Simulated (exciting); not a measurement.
Consider BaS, space group Fm-3m.

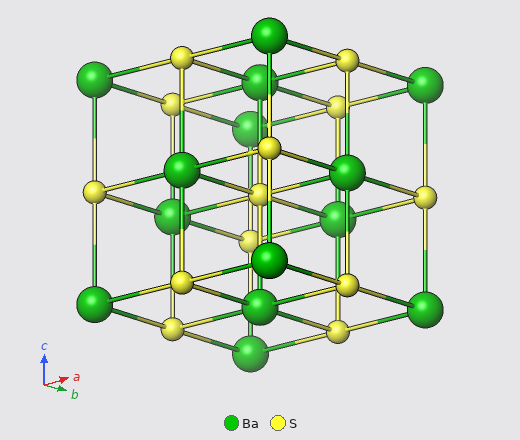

The structure (barium green, sulfur yellow). Some periodic images of atoms are drawn too.

```xyz
2
Lattice="0.0000 3.1938 3.1938 3.1938 0.0000 3.1938 3.1938 3.1938 0.0000" Properties=species:S:1:pos:R:3 pbc="T T T"
Ba    0.0000    0.0000    0.0000
S     3.1938    3.1938    3.1938
```

Absorber: atom 2, with 6 Ba at 3.19 Å (octahedral, site symmetry m-3m). Method: exciting, all-electron LAPW+lo, PBE, exchange and screened direct term (singlet BSE), 4×4×4 shifted k points, 36 conduction bands, |G+q| up to 3 bohr⁻¹, full RPA screening with nempty = 61, Lorentzian half width 0.45 eV.

**Question.** Predict the S K near-edge structure at this level.

Bound core exciton? Undecided on this mesh: the first bright state (over 5 % of the brightest) lies at -0.25 eV from the Kohn–Sham onset and at -0.41 eV from the lowest bare transition of its own mesh; weaker or dark states reach down to -0.39 eV. Maxima (height): 2.0 eV (1.00), 5.1 eV (0.88), 11.6 eV (0.39), 14.5 eV (0.36), 17.8 eV (0.31), 20.6 eV (0.47) and 22.1 eV (0.42).

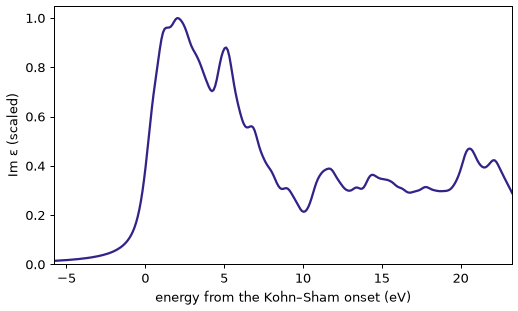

Energy from the Kohn–Sham onset, core level to the lowest empty state found on the meshes used; Im ε in relative units.

A mesh of 64 points doesn't converge binding energies, and fine structure above the first lines is partly noise of the mesh. The kernel cutoff is low for a compact core orbital, so the effect of exchange is a lower bound. The zero comes from the unshifted 4×4×4 ground-state mesh; it is exact only where the band minimum lies on that mesh. The Kohn–Sham onset, 2399 eV, is no photon energy (tabulated edge of the element: 2472 eV): the scale needs a rigid shift. Bands and screening come from semilocal DFT, whose small gap overscreens. Vibrations and energy-dependent lifetimes are left out. The structure is a published determination, not relaxed.

Wall times in the study that this comes from, which may hold more runs than are used here (exciting, PBE, LAPW, BaS, 2 atoms, k-mesh 4×4×4), all on 2 MPI ranks of Arm Neoverse V1, shared host:

| run | empty bands | runs | wall time |
| --- | --- | --- | --- |
| SCF | – | 2 | 20 to 22 s each |
| core-level BSE | 36 | 1 | 26 min |

Each time is that of one step. Some steps read the files of earlier runs, which need not all be listed here.

[Banner, clock and machine lines of the logs are left out without a mark of their own.]

[Logs are printed without paths, hosts, clocks, repeated set-up lines and the standing remarks that a program may print on its own settings, such as how far it seeks lower states.]

[Hosts, paths, dates, database ids (printed as entryN), source tags and the programs' standing remarks are cut or masked in the printed files.]
